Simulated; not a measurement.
# ZnCo: magnetism under pressure and tension

Aim: scale the cell of ZnCo and follow its moments, with and without spin polarisation. The runs shown use LAPW. Companion runs by PAW are cited. Its runs: free moments (LAPW); volume scaled by 0.72 (LAPW); volume scaled by 0.72, no spin polarisation (LAPW); volume scaled by 0.85 (LAPW); volume scaled by 0.95 (LAPW); volume scaled by 0.95, no spin polarisation (LAPW); volume scaled by 1.05 (LAPW); volume scaled by 1.18 (LAPW).

Computed with an electronic-structure code (DFT, LDA, all-electron LAPW, scalar-relativistic, unless a step's input says otherwise).

## Step 1: Starting point

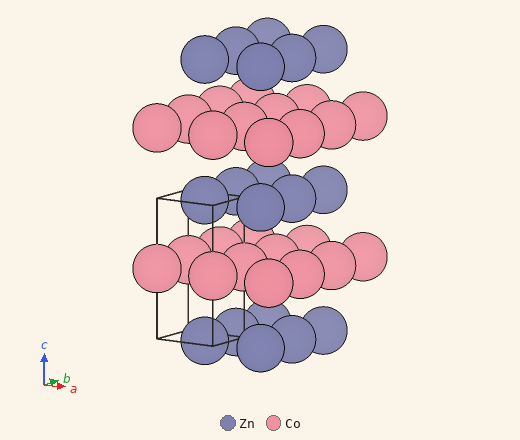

Start, viewed slightly off an axis; zinc blue, cobalt pink. 2×3×2 cells are drawn. Atoms on the faces are drawn again on the opposite ones.

Structure file:

```cif
data_structure
_symmetry_space_group_name_H-M 'P-6m2'
_symmetry_Int_Tables_number 187
_cell_length_a 2.6072
_cell_length_b 2.6072
_cell_length_c 4.1717
_cell_angle_alpha 90.000
_cell_angle_beta 90.000
_cell_angle_gamma 120.000
_cell_volume 24.56
loop_
_atom_site_label
_atom_site_type_symbol
_atom_site_symmetry_multiplicity
_atom_site_Wyckoff_symbol
_atom_site_fract_x
_atom_site_fract_y
_atom_site_fract_z
_atom_site_occupancy
Zn1 Zn 1 e 0.66667 0.33333 0.00000 1
Co1 Co 1 b 0.00000 0.00000 0.50000 1
```

The file gives the conventional cell by its symmetry; the runs use the cell typed in the input.

Atoms are numbered in the order of the input: Zn1, Co2.

## Step 2: Free moments, LAPW

input.yaml

```yaml
crystal:
  lattice:
    - [2.6072238118, 0.0, 0.0]
    - [-1.3036119059, 2.2579220543, 0.0]
    - [0.0, 0.0, 4.171683]
  atoms:
    - { symbol: Zn, position: [0.6666666667, 0.3333333333, 0.0] }
    - { symbol: Co, position: [0.0, 0.0, 0.5], spin: 2.0 }
magnetization:
  spin_polarized: true
kpoints:
  mp_grid: { grid: [14, 14, 8] }
scf:
  occupations: { method: fermi_dirac, width: 0.1 }
  lower_state_search: "off"
hamiltonian:
  xc: lda
  pseudopotentials: { kind: all_electron, lapw: { basis_error: 0.0005 } }
output:
  forces: true
  stress: true
  eigenvalues: false
  populations: true
```

Started as:

```console
$ dft run input.yaml --threads 1 --pin off --max-ram 3072MiB --backend cpu --events-out ev --progress --plain --runs-dir out
```

Log:

```text
settings of this run that can trade accuracy for cost: output.eigenvalues: false. Do not mix this run's numbers with those of runs without the same settings; the input reference describes each key
Zn: projections on atomic orbitals take those of the free atom 1s2 2s2 2p6 3s2 3p6 3d10 4s2, of charge +0.00 (hamiltonian.pseudopotentials.projection_atoms)
Co: projections on atomic orbitals take those of the free atom 1s2 2s2 2p6 3s2 3p6 3d7 4s2, of charge +0.00 (hamiltonian.pseudopotentials.projection_atoms)
LAPW: plane waves up to 9.016 Å⁻¹, error target 5.0e-4 eV per atom; small_component_spin mean_spin; Co in spheres of 1.283 Å, 17 of its electrons in bands, Dirac shells []; Zn in spheres of 1.290 Å, 20 of its electrons in bands, Dirac shells []
Engine: dft
Pseudopotentials: kind: all_electron
Pseudopotential: Zn, LAPW, valence charge 20, Koelling and Harmon's equation, gaussian nucleus
Pseudopotential: Co, LAPW, valence charge 17, Koelling and Harmon's equation, gaussian nucleus
Functional definition: SPW92
  exchange = slater_x
  correlation = pw_c
Crystal: 2 atoms, lattice volume = 24.558 Å³
Basis set: ecut = 309.71196203777185 eV, 311 PW (Γ), exchange–correlation at level 2
Bands: 24, of which v1, the nominal top of the filled ones, is band 19 counted from 1 (18 counted from 0)
Symmetry: 12 space group operations
Space group: P-6m2 (ITA 187), of the structure as read, at distance tolerance 2.9e-5 Å
Magnetic group: BNS 187.209 (UNI 1439), of the structure as read, at distance tolerance 2.9e-5 Å
k-points: 120 of 1568 (time reversal used)
Non-local potential: Zn, projectors of the file, none
Non-local potential: Co, projectors of the file, none
Initial density: superposition of atomic densities (chi_scale 0.1, normalization cell)
Starting moments: Σ|m| = 2 μB on 1 of 2 sites
Initial wavefunctions: plane waves of lowest kinetic energy (no species holds an atomic orbital)
Functional: x = slater, c = lda
iter 1 solved again at ethr=1.28e-2 eV; its pass at ethr=1.00e-1 eV (dr2=4.75e0 eV) is discarded
SCF iter   1: F=—  HF=-86656.048170 eV  |F-HF|=—  |Δ(HF+E_count)|=         —  Δρ=6.36e-2 (↑2.88e-2 ↓6.36e-2)  dr2=4.75e0  dr2_m=2.10e-1  M=0.970 μB ∫|m|=1.108 μB  β_m=0.30  ethr=1.28e-2  ⟨swp⟩=2.0  Hψ=36708  notcnv=0
preconditioner: auto → none  [metal: Δε(μ)=0.011 eV  Ē_g=11.571 eV  σ=0.100 eV  W_gap=0.03  n_scr=8 (ndim 8)  ℏωp=34.3 eV  f_vac=0.000  D(μ)=2.50/eV (n_scr^D=34)  sad-step TF]
iter 2 solved again at ethr=4.34e-4 eV; its pass at ethr=1.28e-2 eV (dr2=1.61e-1 eV) is discarded
SCF iter   2: F=—  HF=-86655.656870 eV  |F-HF|=—  |Δ(HF+E_count)|=   3.91e-1  Δρ=1.79e-2 (↑1.66e-2 ↓1.79e-2)  dr2=1.60e-1  dr2_m=4.57e-3  M=1.520 μB ∫|m|=1.645 μB  β_m=0.30  ethr=4.34e-4  ⟨swp⟩=2.0  Hψ=29397  notcnv=0  defer=1
SCF iter   3: F=—  HF=-86654.603808 eV  |F-HF|=—  |Δ(HF+E_count)|=    1.05e0  Δρ=1.15e-2 (↑7.65e-3 ↓1.15e-2)  dr2=7.39e-2  dr2_m=1.57e-2  M=1.326 μB ∫|m|=1.487 μB  β_m=0.30  ethr=4.34e-4  ⟨swp⟩=2.9  Hψ=17755  notcnv=0
SCF iter   4: F=—  HF=-86654.555191 eV  |F-HF|=—  |Δ(HF+E_count)|=         —  Δρ=6.44e-3 (↑6.44e-3 ↓5.37e-3)  dr2=3.67e-3  dr2_m=6.62e-3  M=1.339 μB ∫|m|=1.504 μB  β_m=1.00  ethr=2.00e-4  ⟨swp⟩=2.0  Hψ=17118  notcnv=0
the basis was enlarged: its passes take 496.0 KiB over the memory plan, 2 of 2 planned eigensolver slots
SCF iter   5: F=—  HF=-86654.558104 eV  |F-HF|=—  |Δ(HF+E_count)|=   2.91e-3  Δρ=2.56e-3 (↑2.38e-3 ↓2.56e-3)  dr2=1.26e-3  dr2_m=9.88e-4  M=1.273 μB ∫|m|=1.451 μB  β_m=0.30  ethr=9.93e-6  ⟨swp⟩=2.2  Hψ=16252  notcnv=0
SCF iter   6: F=—  HF=-86654.558235 eV  |F-HF|=—  |Δ(HF+E_count)|=   1.32e-4  Δρ=1.96e-3 (↑1.96e-3 ↓9.18e-4)  dr2=1.32e-3  dr2_m=3.89e-4  M=1.278 μB ∫|m|=1.455 μB  β_m=1.00  ethr=3.41e-6  ⟨swp⟩=2.0  Hψ=16193  notcnv=0
SCF iter   7: F=—  HF=-86654.558162 eV  |F-HF|=—  |Δ(HF+E_count)|=   7.37e-5  Δρ=9.70e-4 (↑9.70e-4 ↓7.57e-4)  dr2=3.38e-5  dr2_m=1.65e-4  M=1.253 μB ∫|m|=1.429 μB  β_m=0.30  ethr=3.41e-6  ⟨swp⟩=2.0  Hψ=16185  notcnv=0
SCF iter   8: F=—  HF=-86654.558233 eV  |F-HF|=—  |Δ(HF+E_count)|=   7.15e-5  Δρ=8.09e-4 (↑8.09e-4 ↓7.65e-4)  dr2=2.22e-6  dr2_m=1.39e-4  M=1.248 μB ∫|m|=1.423 μB  β_m=0.30  ethr=9.13e-8  ⟨swp⟩=2.0  Hψ=16184  notcnv=0
Mixer restart at iter 8: flushing history
spin-set hold released at iteration 8 (site moments contracting): the magnetisation degrees of freedom join the quasi-Newton model from the next iteration; the mixer history was flushed
SCF iter   9: F=—  HF=-86654.558315 eV  |F-HF|=—  |Δ(HF+E_count)|=   8.15e-5  Δρ=7.28e-4 (↑6.75e-4 ↓7.28e-4)  dr2=3.46e-6  dr2_m=1.11e-4  M=1.244 μB ∫|m|=1.418 μB  β_m=0.27  ethr=6.01e-9  ⟨swp⟩=2.4  Hψ=16371  notcnv=0
SCF iter  10: F=—  HF=-86654.559194 eV  |F-HF|=—  |Δ(HF+E_count)|=   8.79e-4  Δρ=8.44e-4 (↑8.44e-4 ↓6.40e-4)  dr2=1.37e-3  dr2_m=3.16e-6  M=1.240 μB ∫|m|=1.411 μB  β_m=0.36  ethr=6.01e-9  ⟨swp⟩=3.4  Hψ=19261  notcnv=0
SCF iter  11: F=—  HF=-86654.558592 eV  |F-HF|=—  |Δ(HF+E_count)|=   6.02e-4  Δρ=1.03e-4 (↑1.03e-4 ↓8.08e-5)  dr2=9.84e-6  dr2_m=5.22e-7  M=1.216 μB ∫|m|=1.383 μB  β_m=0.45  ethr=6.01e-9  ⟨swp⟩=3.2  Hψ=19070  notcnv=0
SCF iter  12: F=—  HF=-86654.558590 eV  |F-HF|=—  |Δ(HF+E_count)|=   1.49e-6  Δρ=6.53e-5 (↑6.53e-5 ↓5.23e-5)  dr2=6.79e-7  dr2_m=5.42e-7  M=1.216 μB ∫|m|=1.383 μB  β_m=0.61  ethr=6.01e-9  ⟨swp⟩=2.1  Hψ=16209  notcnv=0
SCF iter  13: F=—  HF=-86654.558593 eV  |F-HF|=—  |Δ(HF+E_count)|=   2.39e-6  Δρ=1.84e-5 (↑1.84e-5 ↓1.40e-5)  dr2=2.22e-7  dr2_m=4.06e-8  M=1.217 μB ∫|m|=1.384 μB  β_m=0.56  ethr=1.83e-9  ⟨swp⟩=2.1  Hψ=16206  notcnv=0
SCF iter  14: F=—  HF=-86654.558592 eV  |F-HF|=—  |Δ(HF+E_count)|=   6.64e-7  Δρ=5.86e-6 (↑5.86e-6 ↓4.90e-6)  dr2=3.86e-8  dr2_m=3.07e-9  M=1.217 μB ∫|m|=1.384 μB  β_m=0.55  ethr=5.99e-10  ⟨swp⟩=3.0  Hψ=17064  notcnv=0
SCF iter  15: F=-86654.558592 eV  HF=-86654.558592 eV  |F-HF|=5.18e-9  |Δ(HF+E_count)|=   4.01e-8  Δρ=2.01e-6 (↑1.59e-6 ↓2.01e-6)  dr2=3.44e-9  dr2_m=2.38e-10  M=1.217 μB ∫|m|=1.383 μB  ethr=1.04e-10  ⟨swp⟩=2.0  Hψ=16184  notcnv=0
SCF 1 converged in 15 iterations: F = -86654.558592 eV  dr2 = 3.44e-9
SCF converged after 15 iterations
Magnetization: 1.2168 μB (19.1084 up, 17.8916 down)
Absolute magnetization: 1.3834 μB (∫|ρ↑−ρ↓|)
Spin contamination: 0.0319 ħ² per cell (⟨S²⟩ above its minimum at these occupations)
Per-site moments (μB) at R_I (Å): [(-0.03402862131682838, 1.2895067083483325), (1.2893759664463538, 1.2827698256710753)]
Free energy (F): -86654.558592 eV
Harris-Foulkes:  -86654.558592 eV  (|F-HF|=5.18e-9)
Internal energy: -86654.483420 eV  (E = F + TS)
E sigma→0 (E₀):  -86654.521006 eV
Entropy (-TS):   -0.075172 eV (-37.586 meV/atom)
Fermi energy:    16.461721 eV
--- Per-component energies (eV) ---
  E_band       = -754.628529
  E_kinetic    = 88072.548696
  E_xc         = -3436.153034
  E_electrostatic = -171290.879082  (all electrons and nuclei)
  E_smearing   = -0.075172  (= −TS)
  E_closure    = 0.000000  (closes the sum)
  E_atoms      = -86643.329215  (free atoms, spherical and without spin; not in F)
  Σ components = -86654.558592   (vs F -86654.558592, Δ=0.00e0)
  Basis errors (estimates in eV, not in F): energy 1.2e-4 per atom: plane waves 1.0e-4 (5.2e-5 summed), levels above the bands 6.6e-35, relativity 2.5e-9, radial functions 2.2e-5, core shells 5.7e-10; eigenvalues (radial functions only) 6.9e-7; not estimated: angular momenta, meshes, grids; target (lapw.basis_error) 5.0e-4; muffin-tin radii Co 1.283 Å, Zn 1.290 Å
--- Forces (eV/Å), atoms counted from 1 ---
  atom   1  Zn     0.00000000     0.00000000     0.00000000
  atom   2  Co    -0.00000000     0.00000000     0.00000000
  max |Σ_I F_I| component: 1.39e-17 eV/Å
--- Stress (GPa, compression-positive) ---
      -14.211109      -0.000000      -0.000000
       -0.000000     -14.211109      -0.000000
       -0.000000      -0.000000     -14.944681
  P = ⅓ Tr σ = -14.4556 GPa (-144.556 kbar)
--- Löwdin populations: 2 sites ---
  site symbol       q [e]    m [muB]
     0     Zn     29.2542     0.0055
     1     Co     27.0649     1.2851
  spilling = 0.011945 (of n_electrons = 57.000000)
settings of this run that can trade accuracy for cost: output.eigenvalues: false. Do not mix this run's numbers with those of runs without the same settings; the input reference describes each key
```

Run time: 71 s. Hardware: 1 thread of Intel Xeon 6975P-C (Granite Rapids), shared host; peak memory 0.69 GiB.

Result: total moment 1.22 μB; site moments Zn1 -0.03, Co2 1.29 μB; pressure -14.46 GPa.

## Step 3: Volume scaled by 0.72, LAPW

Changes to input.yaml since step 2:

```diff
@@ -2,5 +2,5 @@
   lattice:
-    - [2.6072238118, 0.0, 0.0]
-    - [-1.3036119059, 2.2579220543, 0.0]
-    - [0.0, 0.0, 4.171683]
+    - [2.3368050331, 0.0, 0.0]
+    - [-1.1684025165, 2.0237325223, 0.0]
+    - [0.0, 0.0, 3.7389999995]
   atoms:
```

Started as:

```console
$ dft run input.yaml --threads 1 --pin off --max-ram 3072MiB --backend cpu --events-out ev --progress --plain --runs-dir out
```

Log (excerpt; [...] marks lines left out):

```text
settings of this run that can trade accuracy for cost: output.eigenvalues: false. Do not mix this run's numbers with those of runs without the same settings; the input reference describes each key
Zn: projections on atomic orbitals take those of the free atom 1s2 2s2 2p6 3s2 3p6 3d10 4s2, of charge +0.00 (hamiltonian.pseudopotentials.projection_atoms)
Co: projections on atomic orbitals take those of the free atom 1s2 2s2 2p6 3s2 3p6 3d7 4s2, of charge +0.00 (hamiltonian.pseudopotentials.projection_atoms)
[...]
WARN: the starting moments were not kept: the SCF closed with an absolute magnetisation of 3.5e-7 μB, where they sum to 2 μB in size (1 site). That is at most 0.1 of that sum. Measured as dr2_m measures the in/out step, that magnetisation stands 2.5e-14 eV from none, at or under the [...]
  atom   2  Co    -0.00000000     0.00000000    -0.00000000
[...]
--- Stress (GPa, compression-positive) ---
       73.159070       0.000000      -0.000000
        0.000000      73.159070      -0.000000
       -0.000000      -0.000000      73.984021
  P = ⅓ Tr σ = 73.4341 GPa (734.341 kbar)
--- Löwdin populations: 2 sites ---
  site symbol       q [e]    m [muB]
     0     Zn     29.1507     0.0000
     1     Co     27.2103    -0.0000
  spilling = 0.011211 (of n_electrons = 57.000000)
settings of this run that can trade accuracy for cost: output.eigenvalues: false. Do not mix this run's numbers with those of runs without the same settings; the input reference describes each key
```

It took 1.9 min on 1 thread of Intel Xeon 6975P-C (Granite Rapids), shared host; peak memory 0.76 GiB.

In short: total moment 0.00 μB; site moments Zn1 0.00, Co2 0.00 μB; pressure 73.43 GPa.

## Step 4: Volume scaled by 0.72, no spin polarisation, LAPW

Changes to input.yaml since step 3:

```diff
@@ -7,5 +7,3 @@
     - { symbol: Zn, position: [0.6666666667, 0.3333333333, 0.0] }
-    - { symbol: Co, position: [0.0, 0.0, 0.5], spin: 2.0 }
-magnetization:
-  spin_polarized: true
+    - { symbol: Co, position: [0.0, 0.0, 0.5] }
 kpoints:
@@ -22,2 +20 @@
   eigenvalues: false
-  populations: true
```

Started as:

```console
$ dft run input.yaml --threads 1 --pin off --max-ram 3072MiB --backend cpu --events-out ev --progress --plain --runs-dir out
```

Log (excerpt; [...] marks lines left out):

```text
settings of this run that can trade accuracy for cost: output.eigenvalues: false. Do not mix this run's numbers with those of runs without the same settings; the input reference describes each key
LAPW: plane waves up to 10.236 Å⁻¹, error target 5.0e-4 eV per atom; small_component_spin mean_spin; Co in spheres of 1.148 Å, 17 of its electrons in bands, Dirac shells []; Zn in spheres of 1.157 Å, 20 of its electrons in bands, Dirac shells []
[...]
  atom   1  Zn     0.00000000    -0.00000000     0.00000000
  atom   2  Co    -0.00000000     0.00000000    -0.00000000
[...]
--- Stress (GPa, compression-positive) ---
       73.159457       0.000000      -0.000000
        0.000000      73.159457      -0.000000
       -0.000000      -0.000000      73.984327
  P = ⅓ Tr σ = 73.4344 GPa (734.344 kbar)
settings of this run that can trade accuracy for cost: output.eigenvalues: false. Do not mix this run's numbers with those of runs without the same settings; the input reference describes each key
```

Run time: 28 s. Hardware: 1 thread of Intel Xeon 6975P-C (Granite Rapids), shared host; peak memory 0.54 GiB.

In short: pressure 73.43 GPa.

## Step 5: Volume scaled by 0.85, LAPW

input.yaml

```yaml
crystal:
  lattice:
    - [2.4697403041, 0.0, 0.0]
    - [-1.2348701521, 2.1388578441, 0.0]
    - [0.0, 0.0, 3.9517028015]
  atoms:
    - { symbol: Zn, position: [0.6666666667, 0.3333333333, 0.0] }
    - { symbol: Co, position: [0.0, 0.0, 0.5], spin: 2.0 }
magnetization:
  spin_polarized: true
kpoints:
  mp_grid: { grid: [14, 14, 8] }
scf:
  occupations: { method: fermi_dirac, width: 0.1 }
  lower_state_search: "off"
hamiltonian:
  xc: lda
  pseudopotentials: { kind: all_electron, lapw: { basis_error: 0.0005 } }
output:
  forces: true
  stress: true
  eigenvalues: false
  populations: true
```

Started as:

```console
$ dft run input.yaml --threads 1 --pin off --max-ram 3072MiB --backend cpu --events-out ev --progress --plain --runs-dir out
```

Log (excerpt; [...] marks lines left out):

```text
settings of this run that can trade accuracy for cost: output.eigenvalues: false. Do not mix this run's numbers with those of runs without the same settings; the input reference describes each key
Zn: projections on atomic orbitals take those of the free atom 1s2 2s2 2p6 3s2 3p6 3d10 4s2, of charge +0.00 (hamiltonian.pseudopotentials.projection_atoms)
[...]
       -0.000000      11.913746       0.000000
        0.000000       0.000000      10.578077
  P = ⅓ Tr σ = 11.4685 GPa (114.685 kbar)
--- Löwdin populations: 2 sites ---
  site symbol       q [e]    m [muB]
     0     Zn     29.1926     0.0014
     1     Co     27.1501     0.3452
  spilling = 0.011531 (of n_electrons = 57.000000)
settings of this run that can trade accuracy for cost: output.eigenvalues: false. Do not mix this run's numbers with those of runs without the same settings; the input reference describes each key
```

Run time: 96 s. Hardware: 1 thread of Intel Xeon 6975P-C (Granite Rapids), shared host; peak memory 0.74 GiB.

Result: total moment 0.33 μB; site moments Zn1 -0.01, Co2 0.35 μB; pressure 11.47 GPa.

(Continued in part 2 of 3.)
